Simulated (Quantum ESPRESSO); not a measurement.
# How the atoms sit in Cu₂O

Cuprite (Cu₂O) in the cubic space group Pn3̄m, a = 4.222 Å. Cell and atoms were relaxed with PBEsol in Quantum ESPRESSO.

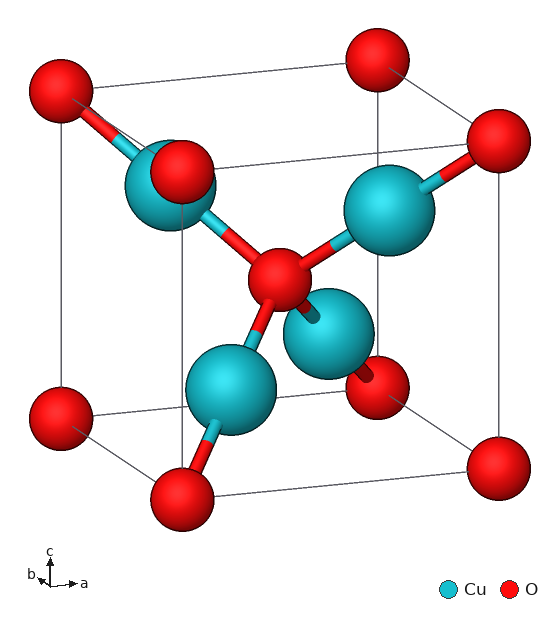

The frame is the conventional cell.

**How many O atoms surround each Cu, and how are they arranged?** Two O, in a straight line, 1.83 Å away.

**And seen from O: to which atoms is it bound?** To four Cu.

**Which formula do these two numbers give?** Each Cu has 2 bonds to O and each O has 4 to Cu, so there are 2/4 O for each Cu: Cu₂O.

Measured cost: 37 s on 8 MPI ranks of Intel Xeon 6975P-C (Granite Rapids), shared host (Quantum ESPRESSO's pw.x, cell relaxation, PBEsol, Cu2O, 6 atoms, k-mesh 6×6×6, cutoff 612.3 eV).

[This study's Quantum ESPRESSO runs used version 7.5.]
